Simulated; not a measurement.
# Band structure of WTeSe

A single layer of WTeSe with a hexagonal cell, 3.5 Å from its lowest to its highest nuclei; a = 3.437 Å in the plane. These bands were calculated with the PBE functional (a plane-wave cutoff of 420 eV and 8 × 8 × 1 k-points). Zero is the top of the valence band.

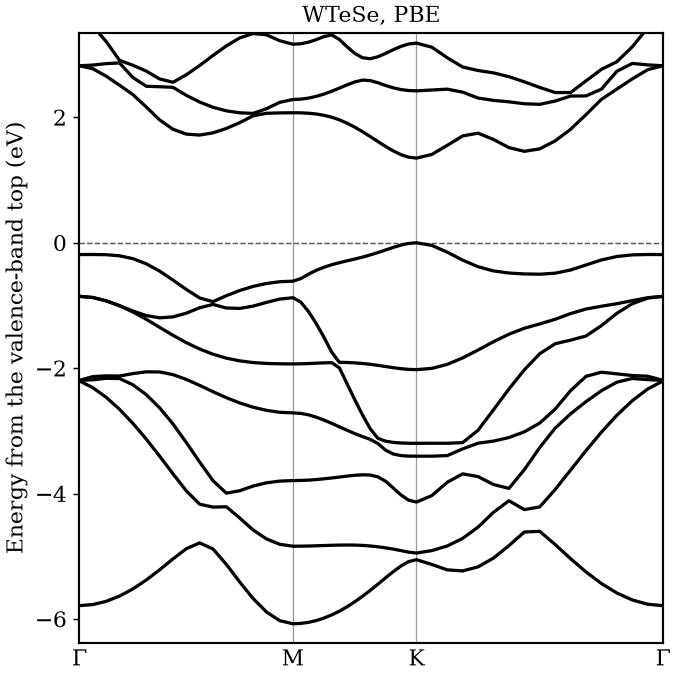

Both band edges lie at K on this path. The smallest gap on the path, 1.35 eV, is a vertical one to within 0.01 eV. The uppermost set of filled bands, seven in number, spans 6.1 eV on these lines. PBE as a rule gives too small a gap, so the measured one is probably larger. Spin–orbit coupling is left out.

Run time: 6.7 s on 4 threads of Arm Neoverse V2, shared host (SCF and bands, PBE, TeWSe, 3 atoms, k-mesh 8×8×1, cutoff 420 eV).
